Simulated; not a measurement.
# Fermi surface of GdAl in space group Pm-3m

```
Gd Al
1.0
     3.62796    0.00000    0.00000
     0.00000    3.62796    0.00000
     0.00000    0.00000    3.62796
Gd Al
1 1
Direct
  0.00000 0.00000 0.00000
  0.50000 0.50000 0.50000
```

Method: DFT PBE, scalar-relativistic, plane waves, PAW; levels and slopes on a dense k mesh at the converged density. Collinear spin polarisation. The levels come from a k mesh of 32×32×32 points. The geometry was not relaxed. The cell comes from a database of computed structures, not from a measurement.

Part 1: The sheets

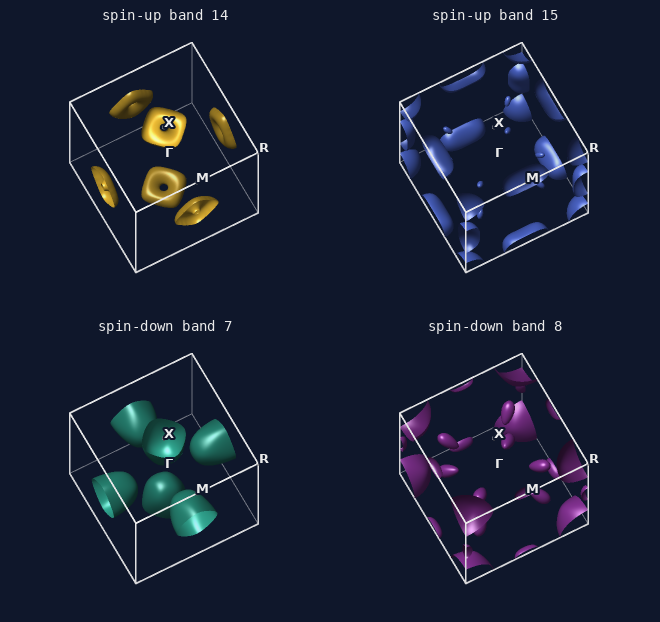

Computed Fermi surface of this crystal. Each panel holds one band. The brighter face of a sheet looks towards empty states.

**Describe the Fermi surface sheet by sheet.**

Four bands cross the Fermi level; this is a three-dimensional metal.

Spin-up band 14: three hole pockets in a ring or shell around X (each 0.73 % of the zone).
Spin-up band 15: one electron pocket centred at R (1.5 % of the zone), three electron pockets centred at M (each 1.2 % of the zone) and specks under 0.04 % of the zone, which the mesh doesn't resolve and which may come from the interpolation.
Spin-down band 7: three hole pockets centred at X (each 3.1 % of the zone).
Spin-down band 8: one electron pocket centred at R (5.1 % of the zone), three electron pockets centred at M (each 0.13 % of the zone) and eight electron pockets on the Γ–R line (each 0.09 % of the zone).
A pocket cut by a face of the zone is counted once with the part on the opposite face.

Part 2: The two spins

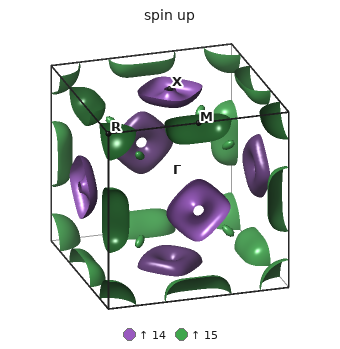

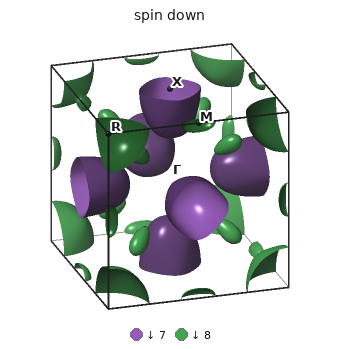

Spin-resolved Fermi surfaces of this crystal; the net moment is 7.1 μB per cell, and spin up is the majority channel.

**What is the spin polarisation of the states at the Fermi level?**

Spin up has two and spin down two bands crossing, with 0.43 and 0.59 states/eV per cell, so (N↑ − N↓)/(N↑ + N↓) = −0.16.

Part 3: Nesting

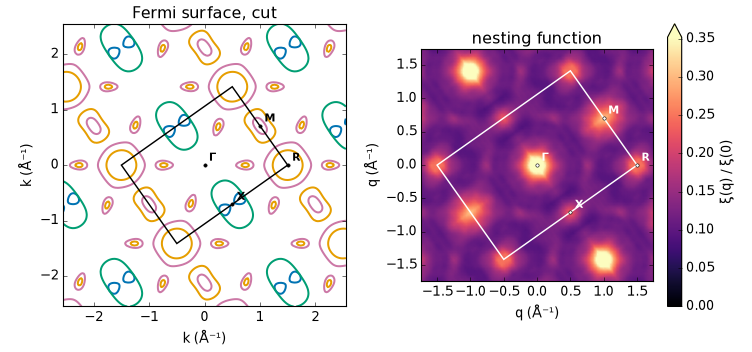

This crystal: a cut of the Fermi surface and the nesting function ξ(q) = Σ δ(ε_k) δ(ε_k+q) over all sheets (each δ a Gaussian as wide as the level changes between mesh points, at least 0.03 eV; heights depend on it), both in the plane through Γ, R and M.

**Where is the strongest nesting away from q = 0?**

The highest maximum lies at M, at q = (−0.50, −0.50, 0.00) in units of the primitive reciprocal vectors. It reaches 0.32 of the value at q = 0, against a mean of 0.13. A peak of ξ alone doesn't prove an instability there.

Part 4: Speeds

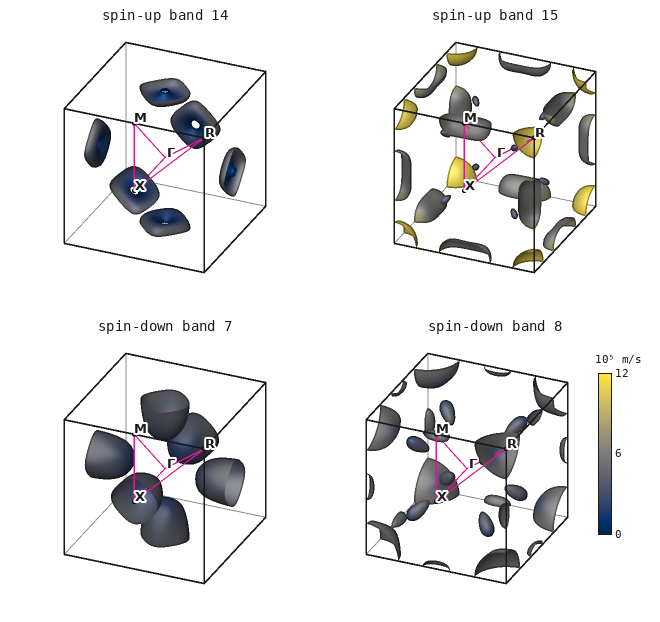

Fermi surface of this crystal, coloured by the Fermi speed.

**How fast are the electrons on each sheet?**

Spin-up band 14: 0.76 to 5.3 × 10⁵ m/s over most of the sheet, 2.5 × 10⁵ m/s on average over states. Spin-up band 15: 3.9 to 11 × 10⁵ m/s over most of the sheet, 6.5 × 10⁵ m/s on average over states. Spin-down band 7: 2.3 to 5.3 × 10⁵ m/s over most of the sheet, 3.8 × 10⁵ m/s on average over states. Spin-down band 8: 2.8 to 6.1 × 10⁵ m/s over most of the sheet, 4.6 × 10⁵ m/s on average over states.

**Which of these bands adds most to the density of states at the Fermi level?**

Spin-down band 7, with 0.35 of 1.0 states/eV per cell.

Part 5: Quantum oscillations

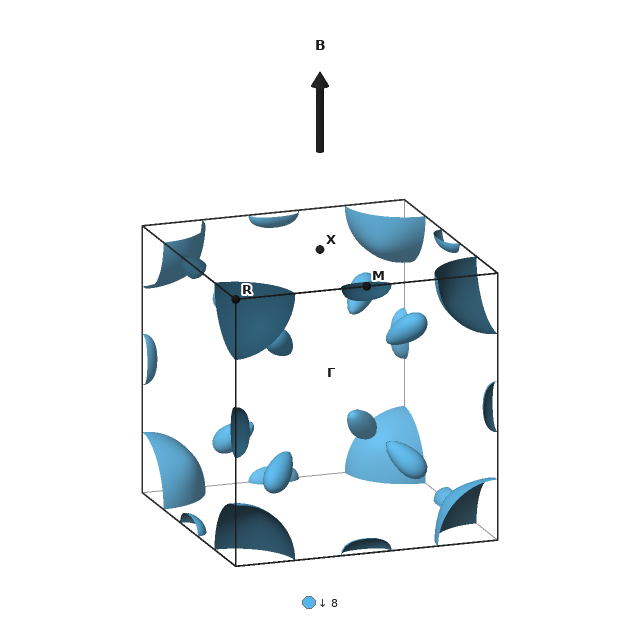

A band of this crystal with a closed pocket at the Fermi level (other bands may have more); the arrow B points along ⟨100⟩. One band is drawn. The brighter face of a sheet looks towards empty states. Conventional cell: a = 3.63 Å, b = 3.63 Å, c = 3.63 Å, α = 90.00°, β = 90.00°, γ = 90.00°.

**Estimate the largest cross-section normal to ⟨100⟩, and the quantum-oscillation frequency for a field along ⟨100⟩, of the pocket of spin-down band 8 at R.**

The electron pocket of spin-down band 8 at R: about 0.49 Å⁻², so F = ħA/2πe ≈ 5.1 kT; it holds 0.051 electrons per cell.

Part 6: Weight on the atoms

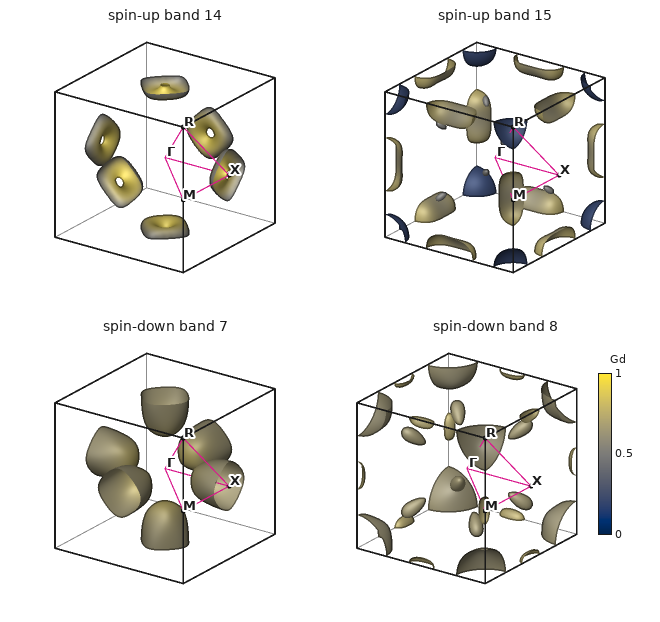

Fermi surface of this crystal, coloured by the weight of the states on Gd (Voronoi cells).

**How much Gd character do the sheets have, and what else?**

Spin-up band 14: Gd (77 %) and Al (23 %). Spin-up band 15: Gd (58 %) and Al (42 %). Spin-down band 7: Gd (67 %) and Al (33 %). Spin-down band 8: Gd (64 %) and Al (36 %).

The f shell has no Hubbard term here, so f bands at the Fermi level, and with them the metal itself, can be an artefact. The run ends with a net moment of 7.1 μB a cell, the order reached from its starting moments, not necessarily the lowest. Spin-orbit coupling is left out; with Gd it can split, shift or remove sheets. Necks and pockets thinner than about two mesh steps aren't resolved, so separate pockets may in truth be joined.

Cost: 36 s on 1 thread of Intel(R) Xeon(R) 6975P-C (Granite Rapids), on a shared host, peak memory 1 GiB.
